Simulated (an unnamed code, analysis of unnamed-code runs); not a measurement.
# Migration in CsCaF3 (Pm-3m): Na_i hop between interstitial places, charge +1, part 3 of 4

How high is the barrier when Na changes place in CsCaF3 (Pm-3m)? The case: Na_i hop between interstitial places, charge +1, in a cell of 40 host atoms with 1 Na put in.

unnamed code; plane-wave PAW DFT, PBEsol; nudged elastic band between two relaxed defect structures at fixed charge in a uniform background.

So far: The starting structure; Relaxation of the start point, charge +1; Relaxation of the end point, charge +1.

## (4) Nudged elastic band, charge +1

5 movable images are laid between the ends on a pair-potential path, which keeps atoms from colliding in the first guess. Each image feels the true force across the path and a spring force along it. The highest image is set to climb to the top of the path.

This step: plane-wave PAW DFT, PBEsol; nudged elastic band between two relaxed defect structures at fixed charge in a uniform background.

qp1.neb/input.yaml reads:

```yaml
crystal:
  lattice:
    - [8.98746522, 0.0, 0.0]
    - [0.0, 8.98746522, 0.0]
    - [0.0, 0.0, 8.98746522]
  atoms:
    - { symbol: Cs, position: [-0.00024951, -0.00022972, -0.05332359] }
    - { symbol: Ca, position: [0.25349121, 0.25326993, 0.24997043] }
    - { symbol: F, position: [-0.00018613, 0.23805047, 0.24993788] }
    - { symbol: F, position: [0.23844789, -0.00042373, 0.25006484] }
    - { symbol: F, position: [0.24592859, 0.24576024, -6.23e-06] }
    - { symbol: Cs, position: [-0.000244, -0.00023202, 0.55331443] }
    - { symbol: Ca, position: [0.2538797, 0.25377814, 0.74997499] }
    - { symbol: F, position: [-0.00022612, 0.25245609, 0.74997774] }
    - { symbol: F, position: [0.25249022, -0.00031103, 0.74995573] }
    - { symbol: F, position: [0.24592274, 0.24587757, 0.49995356] }
    - { symbol: Cs, position: [-0.00019394, 0.4996778, -0.00084527] }
    - { symbol: Ca, position: [0.25352892, 0.74589151, 0.24996198] }
    - { symbol: F, position: [-0.00016808, 0.7608716, 0.24980619] }
    - { symbol: F, position: [0.24683389, 0.4995818, 0.24992806] }
    - { symbol: F, position: [0.24606238, 0.75352936, -8.88e-06] }
    - { symbol: Cs, position: [-0.00020192, 0.49967515, 0.50077364] }
    - { symbol: Ca, position: [0.25387803, 0.74559227, 0.74996465] }
    - { symbol: F, position: [-0.00020697, 0.74700012, 0.75001921] }
    - { symbol: F, position: [0.25257592, 0.4996827, 0.75003744] }
    - { symbol: F, position: [0.24586716, 0.75342483, 0.49993474] }
    - { symbol: Cs, position: [0.49978426, -0.00036848, -0.00084653] }
    - { symbol: Ca, position: [0.74613671, 0.25326027, 0.2499547] }
    - { symbol: F, position: [0.49981162, 0.24645151, 0.24996583] }
    - { symbol: F, position: [0.76129285, -0.00042098, 0.24990444] }
    - { symbol: F, position: [0.75358696, 0.24587521, -2.831e-05] }
    - { symbol: Cs, position: [0.49978368, -0.00037328, 0.50077152] }
    - { symbol: Ca, position: [0.74566931, 0.25379221, 0.7499558] }
    - { symbol: F, position: [0.49977424, 0.25246446, 0.74993673] }
    - { symbol: F, position: [0.74705356, -0.00030319, 0.7499964] }
    - { symbol: F, position: [0.75362728, 0.24578971, 0.49993884] }
    - { symbol: Cs, position: [0.4998147, 0.49964213, -0.00105219] }
    - { symbol: Ca, position: [0.74612823, 0.74590263, 0.24994757] }
    - { symbol: F, position: [0.49982924, 0.7526736, 0.25002789] }
    - { symbol: F, position: [0.75284248, 0.49958393, 0.24999045] }
    - { symbol: F, position: [0.75354672, 0.75344363, -2.97e-05] }
    - { symbol: Cs, position: [0.49979455, 0.4996322, 0.50096505] }
    - { symbol: Ca, position: [0.7457052, 0.74559537, 0.74994726] }
    - { symbol: F, position: [0.49979396, 0.74693439, 0.7498296] }
    - { symbol: F, position: [0.74702196, 0.49969173, 0.74991304] }
    - { symbol: F, position: [0.75376549, 0.75353895, 0.49991972] }
    - { symbol: Na, position: [-0.00011978, -0.00056735, 0.25000055] }
total_charge: 1
basis:
  ecutwfc: 420
  xc_grid: 2
hamiltonian:
  xc: pbesol
kpoints:
  mp_grid: { grid: [1, 1, 1] }
scf:
  occupations: { method: fixed }
  max_iter: 80
output:
  forces: true
neb:
  images: 5
  f_tol: 0.05
  climbing: true
  initial_path: idpp
  max_iterations: 45
  order_check: false
  final_atoms:
    - { symbol: Cs, position: [6.498e-05, -0.05432484, 0.00052986] }
    - { symbol: Ca, position: [0.25328786, 0.24946248, 0.25364562] }
    - { symbol: F, position: [-0.00038261, 0.24999697, 0.23827285] }
    - { symbol: F, position: [0.24558031, -0.00058747, 0.24634605] }
    - { symbol: F, position: [0.23808334, 0.24958761, -4.88e-05] }
[... 2 atom lines left out ...]
    - { symbol: F, position: [-0.00037437, 0.24974417, 0.76082645] }
[... 2 atom lines left out ...]
    - { symbol: Cs, position: [3.628e-05, 0.55213239, 0.00037144] }
[... 1 atom line left out ...]
    - { symbol: F, position: [-0.00012995, 0.74898197, 0.25262193] }
[... 8 atom lines left out ...]
    - { symbol: Ca, position: [0.74595863, 0.24949326, 0.25368868] }
[... 1 atom line left out ...]
    - { symbol: F, position: [0.75410668, -0.0005188, 0.24589879] }
    - { symbol: F, position: [0.76058791, 0.25008685, -5.675e-05] }
[... 15 atom lines left out ...]
    - { symbol: Na, position: [-0.00072735, 0.24905359, -0.00052521] }
```

On the command line:

```console
$ dft run input.yaml --threads 4 --pin off --max-ram 7536MiB --backend cpu --events-out ev --progress --plain --runs-dir out
```

Numbers of over 12 decimals in the logs are rounded to 6 here.

Output:

```text
[...]
Warning: neb: disabling space-group detection — the band's intermediate images generally break the endpoint symmetry, so no spatial operation reduces the k-mesh or symmetrises the density, except that a semilocal band can use its path's symmetry ahead of [...]
[...]
parallel-image band execution: 4 concurrent image workers
NEB image 0
Crystal: 41 atoms, lattice volume = 725.958 Å³
Basis set: ecut = 420 eV, 14147 PW (Γ), exchange–correlation on 128×128×128 points (8 copies of the dense FFT grid, shifted against one another)
Bands: 205, of which v1, the nominal top of the filled ones, is band 164 counted from 1 (163 counted from 0)
Symmetry: 1 space group operations
k-points: 1
[...]
SCF iter   1: F=—  HF=-79801.262337 eV  |F-HF|=—  |Δ(HF+E_count)|=         —  Δρ=4.04e-3  dr2=1.14e-1  ethr=1.77e-3  ⟨swp⟩=5.0  Hψ=696  notcnv=0  defer=38
[...]
SCF iter   8: F=-79801.222309 eV  HF=-79801.222309 eV  |F-HF|=2.63e-8  |Δ(HF+E_count)|=   3.99e-7  Δρ=3.34e-6  dr2=5.78e-8  ethr=3.05e-11  ⟨swp⟩=4.0  Hψ=701  notcnv=0
SCF 1 converged in 8 iterations: F = -79801.222309 eV  dr2 = 5.78e-8
[...]
NSCF: frozen V_eff on 1 k-points
NEB image 6
SCF iter   1: F=—  HF=-79801.262157 eV  |F-HF|=—  |Δ(HF+E_count)|=         —  Δρ=4.03e-3  dr2=1.14e-1  ethr=1.77e-3  ⟨swp⟩=5.0  Hψ=696  notcnv=0  defer=38
[...]
SCF iter   8: F=-79801.222146 eV  HF=-79801.222146 eV  |F-HF|=2.65e-9  |Δ(HF+E_count)|=   4.09e-7  Δρ=4.10e-6  dr2=8.33e-8  ethr=3.05e-11  ⟨swp⟩=4.0  Hψ=690  notcnv=0
SCF 2 converged in 8 iterations: F = -79801.222146 eV  dr2 = 8.33e-8
[...]
NEB end point (image 0): max|allowed force component| = 1.332e-3 eV/Å (the criterion of neb.relax_end_points is 1.000e-2)
NEB end point (image 6): max|allowed force component| = 1.262e-2 eV/Å (the criterion of neb.relax_end_points is 1.000e-2)
NEB image 1
SCF iter   1: F=—  HF=-79800.664230 eV  |F-HF|=—  |Δ(HF+E_count)|=         —  Δρ=4.32e-3  dr2=1.33e-1  ethr=1.77e-3  ⟨swp⟩=6.0  Hψ=704  notcnv=0  defer=38
[...]
SCF iter   8: F=-79800.625618 eV  HF=-79800.625618 eV  |F-HF|=5.76e-9  |Δ(HF+E_count)|=   5.14e-7  Δρ=4.26e-6  dr2=8.89e-8  ethr=3.05e-11  ⟨swp⟩=4.0  Hψ=691  notcnv=0
SCF 3 converged in 8 iterations: F = -79800.625618 eV  dr2 = 8.89e-8
NEB image 2
SCF iter   1: F=—  HF=-79799.622530 eV  |F-HF|=—  |Δ(HF+E_count)|=         —  Δρ=5.70e-3  dr2=2.95e-1  ethr=1.77e-3  ⟨swp⟩=7.0  Hψ=621  notcnv=0  defer=39
[...]
SCF iter   9: F=-79799.536649 eV  HF=-79799.536649 eV  |F-HF|=1.48e-9  |Δ(HF+E_count)|=   7.51e-9  Δρ=2.95e-6  dr2=4.69e-8  ethr=3.05e-11  ⟨swp⟩=2.0  Hψ=694  notcnv=0
SCF 4 converged in 9 iterations: F = -79799.536649 eV  dr2 = 4.69e-8
NEB image 3
SCF iter   1: F=—  HF=-79799.133042 eV  |F-HF|=—  |Δ(HF+E_count)|=         —  Δρ=6.82e-3  dr2=4.35e-1  ethr=1.77e-3  ⟨swp⟩=6.0  Hψ=609  notcnv=0  defer=39
[...]
SCF iter  10: F=-79799.006997 eV  HF=-79799.006997 eV  |F-HF|=6.32e-9  |Δ(HF+E_count)|=   1.13e-8  Δρ=1.05e-6  dr2=8.53e-9  ethr=3.05e-11  ⟨swp⟩=3.0  Hψ=537  notcnv=0
SCF 5 converged in 10 iterations: F = -79799.006997 eV  dr2 = 8.53e-9
NEB image 4
SCF iter   1: F=—  HF=-79799.624769 eV  |F-HF|=—  |Δ(HF+E_count)|=         —  Δρ=5.70e-3  dr2=2.96e-1  ethr=1.77e-3  ⟨swp⟩=8.0  Hψ=623  notcnv=0  defer=39
[...]
SCF iter   9: F=-79799.538192 eV  HF=-79799.538192 eV  |F-HF|=2.14e-9  |Δ(HF+E_count)|=   1.01e-8  Δρ=2.93e-6  dr2=4.64e-8  ethr=3.05e-11  ⟨swp⟩=2.0  Hψ=694  notcnv=0
SCF 6 converged in 9 iterations: F = -79799.538192 eV  dr2 = 4.64e-8
NEB image 5
SCF iter   1: F=—  HF=-79800.664522 eV  |F-HF|=—  |Δ(HF+E_count)|=         —  Δρ=4.32e-3  dr2=1.34e-1  ethr=1.77e-3  ⟨swp⟩=6.0  Hψ=705  notcnv=0  defer=38
[...]
SCF iter   9: F=-79800.625660 eV  HF=-79800.625660 eV  |F-HF|=4.31e-9  |Δ(HF+E_count)|=   3.23e-8  Δρ=1.85e-6  dr2=1.67e-8  ethr=3.05e-11  ⟨swp⟩=4.0  Hψ=530  notcnv=0
SCF 7 converged in 9 iterations: F = -79800.625660 eV  dr2 = 1.67e-8
NEB iter   1: max|band force component| = 3.845e0 eV/Å  barrier→ = 2.2153 eV  barrier← = 2.2151 eV  Δτ_max = 0.1998 Å  (61 SCF iters)
NEB image 1
[...]
SCF iter   9: F=-79800.996287 eV  HF=-79800.996287 eV  |F-HF|=5.44e-9  |Δ(HF+E_count)|=   3.68e-7  Δρ=2.26e-6  dr2=2.10e-8  ethr=3.05e-11  ⟨swp⟩=4.0  Hψ=613  notcnv=0
SCF 8 converged in 9 iterations: F = -79800.996287 eV  dr2 = 2.10e-8
NEB image 2
[...]
SCF iter  10: F=-79800.533464 eV  HF=-79800.533464 eV  |F-HF|=5.53e-10  |Δ(HF+E_count)|=   7.79e-9  Δρ=1.25e-6  dr2=8.03e-9  ethr=3.05e-11  ⟨swp⟩=4.0  Hψ=593  notcnv=0
SCF 9 converged in 10 iterations: F = -79800.533464 eV  dr2 = 8.03e-9
NEB image 3
[...]
SCF iter  10: F=-79800.209727 eV  HF=-79800.209727 eV  |F-HF|=1.14e-9  |Δ(HF+E_count)|=   1.44e-8  Δρ=1.14e-6  dr2=6.35e-9  ethr=3.05e-11  ⟨swp⟩=4.0  Hψ=572  notcnv=0
SCF 10 converged in 10 iterations: F = -79800.209727 eV  dr2 = 6.35e-9
NEB image 4
[...]
SCF iter  10: F=-79800.531197 eV  HF=-79800.531197 eV  |F-HF|=5.38e-10  |Δ(HF+E_count)|=   8.32e-9  Δρ=1.23e-6  dr2=7.82e-9  ethr=3.05e-11  ⟨swp⟩=4.0  Hψ=593  notcnv=0
SCF 11 converged in 10 iterations: F = -79800.531197 eV  dr2 = 7.82e-9
NEB image 5
[...]
SCF iter   9: F=-79800.994874 eV  HF=-79800.994874 eV  |F-HF|=8.86e-9  |Δ(HF+E_count)|=   3.75e-7  Δρ=2.44e-6  dr2=2.40e-8  ethr=3.05e-11  ⟨swp⟩=4.0  Hψ=610  notcnv=0
SCF 12 converged in 9 iterations: F = -79800.994874 eV  dr2 = 2.40e-8
NEB iter   2: max|band force component| = 4.804e-1 eV/Å  barrier→ = 1.0126 eV  barrier← = 1.0124 eV  CI = image 3  Δτ_max = 0.1398 Å  (48 SCF iters)
NEB image 1
[...]
SCF iter   8: F=-79801.120581 eV  HF=-79801.120581 eV  |F-HF|=7.86e-8  |Δ(HF+E_count)|=   4.55e-7  Δρ=2.88e-6  dr2=5.54e-8  ethr=3.05e-11  ⟨swp⟩=3.0  Hψ=824  notcnv=0
SCF 13 converged in 8 iterations: F = -79801.120581 eV  dr2 = 5.54e-8
NEB image 2
[...]
SCF iter   8: F=-79800.773676 eV  HF=-79800.773676 eV  |F-HF|=9.27e-8  |Δ(HF+E_count)|=   5.45e-7  Δρ=2.80e-6  dr2=5.69e-8  ethr=3.05e-11  ⟨swp⟩=3.0  Hψ=823  notcnv=0
SCF 14 converged in 8 iterations: F = -79800.773676 eV  dr2 = 5.69e-8
NEB image 3
[...]
SCF iter   8: F=-79800.539925 eV  HF=-79800.539925 eV  |F-HF|=7.29e-8  |Δ(HF+E_count)|=   6.75e-7  Δρ=2.83e-6  dr2=5.78e-8  ethr=3.05e-11  ⟨swp⟩=3.0  Hψ=847  notcnv=0
SCF 15 converged in 8 iterations: F = -79800.539925 eV  dr2 = 5.78e-8
NEB image 4
[...]
SCF iter   8: F=-79800.773518 eV  HF=-79800.773518 eV  |F-HF|=9.49e-8  |Δ(HF+E_count)|=   5.54e-7  Δρ=2.83e-6  dr2=5.94e-8  ethr=3.05e-11  ⟨swp⟩=3.0  Hψ=823  notcnv=0
SCF 16 converged in 8 iterations: F = -79800.773518 eV  dr2 = 5.94e-8
NEB image 5
[...]
SCF iter   8: F=-79801.120461 eV  HF=-79801.120461 eV  |F-HF|=7.52e-8  |Δ(HF+E_count)|=   4.46e-7  Δρ=2.99e-6  dr2=5.90e-8  ethr=3.05e-11  ⟨swp⟩=3.0  Hψ=824  notcnv=0
SCF 17 converged in 8 iterations: F = -79801.120461 eV  dr2 = 5.90e-8
NEB iter   3: max|band force component| = 3.187e-1 eV/Å  barrier→ = 0.6824 eV  barrier← = 0.6822 eV  CI = image 3  Δτ_max = 0.1412 Å  (40 SCF iters)
[...]
NEB iter   4: max|band force component| = 2.297e-1 eV/Å  barrier→ = 0.5804 eV  barrier← = 0.5802 eV  CI = image 3  Δτ_max = 0.0830 Å  (40 SCF iters)
[...]
NEB iter   5: max|band force component| = 1.263e-1 eV/Å  barrier→ = 0.5338 eV  barrier← = 0.5336 eV  CI = image 3  Δτ_max = 0.1301 Å  (40 SCF iters)
[...]
NEB iter   6: max|band force component| = 1.224e-1 eV/Å  barrier→ = 0.5027 eV  barrier← = 0.5026 eV  CI = image 3  Δτ_max = 0.0479 Å  (40 SCF iters)
[...]
NEB iter   7: max|band force component| = 7.851e-2 eV/Å  barrier→ = 0.4876 eV  barrier← = 0.4874 eV  CI = image 3  Δτ_max = 0.0712 Å  (40 SCF iters)
[...]
NEB iter   8: max|band force component| = 6.248e-2 eV/Å  barrier→ = 0.4858 eV  barrier← = 0.4856 eV  CI = image 3  Δτ_max = 0.0250 Å  (40 SCF iters)
NEB image 1
[...]
SCF iter   7: F=-79801.145578 eV  HF=-79801.145578 eV  |F-HF|=2.62e-9  |Δ(HF+E_count)|=   1.27e-7  Δρ=1.70e-6  dr2=1.46e-8  ethr=3.05e-11  ⟨swp⟩=3.0  Hψ=537  notcnv=0
SCF 43 converged in 7 iterations: F = -79801.145578 eV  dr2 = 1.46e-8
NEB image 2
[...]
SCF iter   7: F=-79800.853677 eV  HF=-79800.853677 eV  |F-HF|=3.04e-9  |Δ(HF+E_count)|=   1.58e-7  Δρ=1.74e-6  dr2=1.55e-8  ethr=3.05e-11  ⟨swp⟩=3.0  Hψ=537  notcnv=0
SCF 44 converged in 7 iterations: F = -79800.853677 eV  dr2 = 1.55e-8
NEB image 3
[...]
SCF iter   8: F=-79800.741509 eV  HF=-79800.741509 eV  |F-HF|=5.52e-9  |Δ(HF+E_count)|=   9.37e-9  Δρ=7.63e-7  dr2=3.00e-9  ethr=3.05e-11  ⟨swp⟩=4.0  Hψ=567  notcnv=0
SCF 45 converged in 8 iterations: F = -79800.741509 eV  dr2 = 3.00e-9
NEB image 4
[...]
SCF iter   7: F=-79800.851667 eV  HF=-79800.851667 eV  |F-HF|=5.54e-9  |Δ(HF+E_count)|=   1.58e-7  Δρ=1.90e-6  dr2=1.77e-8  ethr=3.05e-11  ⟨swp⟩=3.0  Hψ=537  notcnv=0
SCF 46 converged in 7 iterations: F = -79800.851667 eV  dr2 = 1.77e-8
NEB image 5
[...]
SCF iter   7: F=-79801.144289 eV  HF=-79801.144289 eV  |F-HF|=2.74e-9  |Δ(HF+E_count)|=   1.35e-7  Δρ=1.72e-6  dr2=1.49e-8  ethr=3.05e-11  ⟨swp⟩=3.0  Hψ=537  notcnv=0
SCF 47 converged in 7 iterations: F = -79801.144289 eV  dr2 = 1.49e-8
NEB image 1
[...]
NEB image 2
[...]
NEB image 4
[...]
NEB image 5
[...]
NEB image 3
[...]
the band table was solved once a step of the walk had ended and its energy, with any forces and stress, was formed, with the checks that follow a solve (958 applications of the Hamiltonian). They found nothing against the state; [...]
NEB iter   9: max|band force component| = 2.650e-2 eV/Å  barrier→ = 0.4808 eV  barrier← = 0.4806 eV  CI = image 3  Δτ_max = 0.0000 Å  (36 SCF iters)
SCF converged after 8 iterations
Free energy (F): -79800.741509 eV
[...]
Internal energy: -79800.741509 eV  (E = F + TS)
E sigma→0 (E₀):  -79800.741509 eV
Fermi energy:    3.001952 eV
[...]
--- Forces (eV/Å), atoms counted from 1 ---
  atom   1  Cs    -0.00778264    -0.01099827    -0.01116875
  atom   2  Ca    -0.01909574     0.00204137     0.00202185
  atom   3  F     -0.00429548    -0.00461307    -0.00411011
  atom   4  F      0.00985605    -0.00402093     0.00066945
  atom   5  F      0.01050572     0.00112534    -0.00473107
  [... 7 atoms left out ...]
  atom  13  F     -0.00293869     0.01228207     0.00788917
  [... 8 atoms left out ...]
  atom  22  Ca     0.01758595     0.01100950     0.01088514
  [... 1 atom left out ...]
  atom  24  F      0.00195052    -0.00102789     0.00242818
  atom  25  F      0.00165573     0.00283894    -0.00154740
  [... 15 atoms left out ...]
  atom  41  Na     0.01205241     0.00934567     0.01149245
  max |Σ_I F_I| component: 1.21e-5 eV/Å
--- Band table (eV) ---
[...]
this run last wrote the band of iteration 9 to <dir>
--- NEB band (7 images, 9 band iterations, 385 SCF iterations) ---
  forward barrier  = 0.480799 eV
  backward barrier = 0.480636 eV
  climbing image's point = of an order that was not read
  energies are F+E_penalty+E_count in eV, relative to image 0
  image     s (Å)  Δ vs image 0  max|band force component| (eV/Å)
      0    0.0000      0.000000                                 —
      1    0.8432      0.076731                          2.240e-2
      2    1.6865      0.368632                          2.650e-2
  *   3    2.5298      0.480799                          1.910e-2
      4    3.3727      0.370642                          2.217e-2
      5    4.2155      0.078020                          2.274e-2
      6    5.0582      0.000163                                 —
  climbing-image geometry (image 3):
  cell:  # Å, volume = 725.9583 Å³
    - [8.98746522, 0.0, 0.0]
    - [0.0, 8.98746522, 0.0]
    - [0.0, 0.0, 8.98746522]
  atoms:
    - { symbol: Cs, position: [0.001062, -0.068234, -0.067958] }
    - { symbol: Ca, position: [0.258253, 0.264949, 0.265398] }
    - { symbol: F, position: [-0.000714, 0.294178, 0.294490] }
    - { symbol: F, position: [0.202797, 0.015937, 0.239749] }
    - { symbol: F, position: [0.202699, 0.239047, 0.016437] }
    - { symbol: Cs, position: [1.6762992580618395e-5, 0.001109, 0.504588] }
    - { symbol: Ca, position: [0.248967, 0.244097, 0.761474] }
    - { symbol: F, position: [4.7553871743068536e-5, 0.232190, 0.745488] }
    - { symbol: F, position: [0.255847, -0.009065, 0.747634] }
    - { symbol: F, position: [0.266328, 0.247904, 0.510807] }
    - { symbol: Cs, position: [2.0166561537803432e-5, 0.504069, 0.001643] }
    - { symbol: Ca, position: [0.248962, 0.760991, 0.244588] }
    - { symbol: F, position: [4.172658321338212e-5, 0.745082, 0.232655] }
    - { symbol: F, position: [0.266382, 0.510342, 0.248338] }
    - { symbol: F, position: [0.255801, 0.747232, -0.008583] }
    - { symbol: Cs, position: [-0.000524, 0.507009, 0.507542] }
    - { symbol: Ca, position: [0.256792, 0.738198, 0.738695] }
    - { symbol: F, position: [0.000114, 0.726844, 0.727321] }
    - { symbol: F, position: [0.252793, 0.491931, 0.754583] }
    - { symbol: F, position: [0.252787, 0.754033, 0.492426] }
    - { symbol: Cs, position: [0.500929, -0.003950, -0.003477] }
    - { symbol: Ca, position: [0.739941, 0.265316, 0.265761] }
    - { symbol: F, position: [0.499204, 0.239282, 0.239706] }
    - { symbol: F, position: [0.794730, 0.016172, 0.240137] }
    - { symbol: F, position: [0.794818, 0.239418, 0.016668] }
    - { symbol: Cs, position: [0.499862, 5.032127789751075e-5, 0.507939] }
    - { symbol: Ca, position: [0.751228, 0.244450, 0.761612] }
    - { symbol: F, position: [0.500087, 0.246084, 0.783725] }
    - { symbol: F, position: [0.744590, -0.008775, 0.748048] }
    - { symbol: F, position: [0.732352, 0.247987, 0.511006] }
    - { symbol: Cs, position: [0.499848, 0.507535, 0.000531] }
    - { symbol: Ca, position: [0.751228, 0.761130, 0.244937] }
    - { symbol: F, position: [0.500084, 0.783239, 0.246521] }
    - { symbol: F, position: [0.732298, 0.510539, 0.248392] }
    - { symbol: F, position: [0.744631, 0.747662, -0.008289] }
    - { symbol: Cs, position: [0.499519, 0.502082, 0.502574] }
    - { symbol: Ca, position: [0.743323, 0.738445, 0.738950] }
    - { symbol: F, position: [0.500076, 0.738981, 0.739495] }
    - { symbol: F, position: [0.747854, 0.492291, 0.755564] }
    - { symbol: F, position: [0.747855, 0.754981, 0.492789] }
    - { symbol: Na, position: [-0.001983, 0.135472, 0.136279] }
```

Elapsed: 4 min, on 4 threads of Arm Neoverse V1, shared host; peak memory 2.4 GiB.

The path, image by image:

| image | path (Å) | energy (eV) | Na41: x, y, z (Å) |
| --- | --- | --- | --- |
| 0 | 0.000 | 0.0000 | -0.001, -0.005, 2.247 |
| 1 | 0.843 | 0.0767 | -0.026, 0.280, 2.045 |
| 2 | 1.686 | 0.3686 | -0.044, 0.725, 1.662 |
| 3 | 2.530 | 0.4808 | -0.018, 1.218, 1.225 |
| 4 | 3.373 | 0.3706 | -0.042, 1.655, 0.734 |
| 5 | 4.215 | 0.0780 | -0.026, 2.038, 0.287 |
| 6 | 5.058 | 0.0002 | -0.007, 2.238, -0.005 |

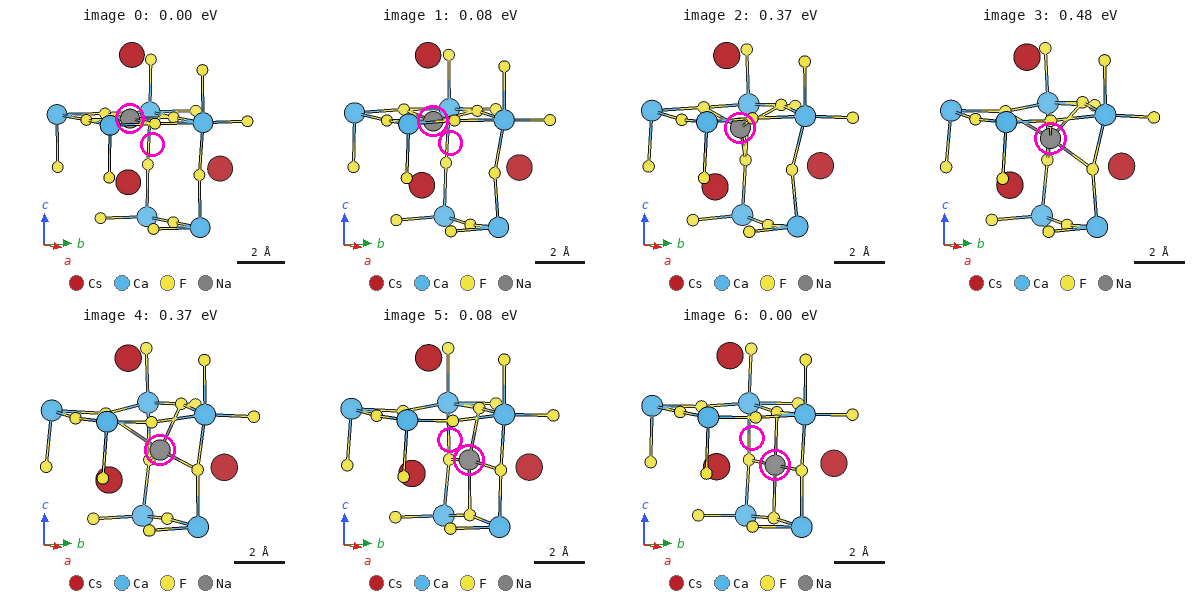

Images along the path; Na41 is ringed. A ring with no atom in it marks the middle of the ideal hop.

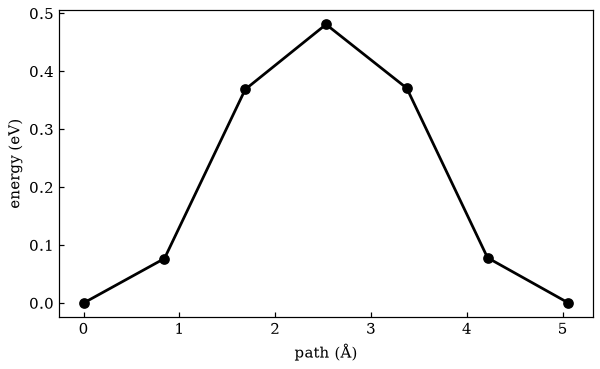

Energy along the path.

Read from the output:

* free energy: -79800.7415 eV
* barrier forward: 0.4808 eV
* barrier backward: 0.4806 eV
* end less start: 1.63e-4 eV
* hop length: 3.178 Å

Track of the atom that was set to move:

| image | x (Å) | y (Å) | z (Å) | nearest neighbour | distance (Å) |
| --- | --- | --- | --- | --- | --- |
| 0 | -0.001 | -0.005 | 2.247 | F | 2.144 |
| 1 | -0.026 | 0.28 | 2.045 | F | 2.123 |
| 2 | -0.044 | 0.725 | 1.662 | F | 2.056 |
| 3 | -0.018 | 1.218 | 1.225 | F | 2.014 |
| 4 | -0.042 | 1.655 | 0.734 | F | 2.055 |
| 5 | -0.026 | 2.038 | 0.287 | F | 2.123 |
| 6 | -0.007 | 2.238 | -0.005 | F | 2.145 |

The band met its tolerance of 0.05 eV/Å after 9 iterations, with image 3 on top (the start counts as 0). Na41, which moves farthest between the ends, has 4 F at 2.14 Å nearest at the start and 3 F at 2.01 to 2.32 Å at the top.

(Continued in part 4 of 4.)

[Logs are printed without paths, hosts, clocks, repeated set-up lines and the standing remarks that a program may print on its own settings, such as how far it seeks lower states.]

[Hosts, paths, dates, database ids (printed as entryN), source tags and the programs' standing remarks are cut or masked in the printed files.]
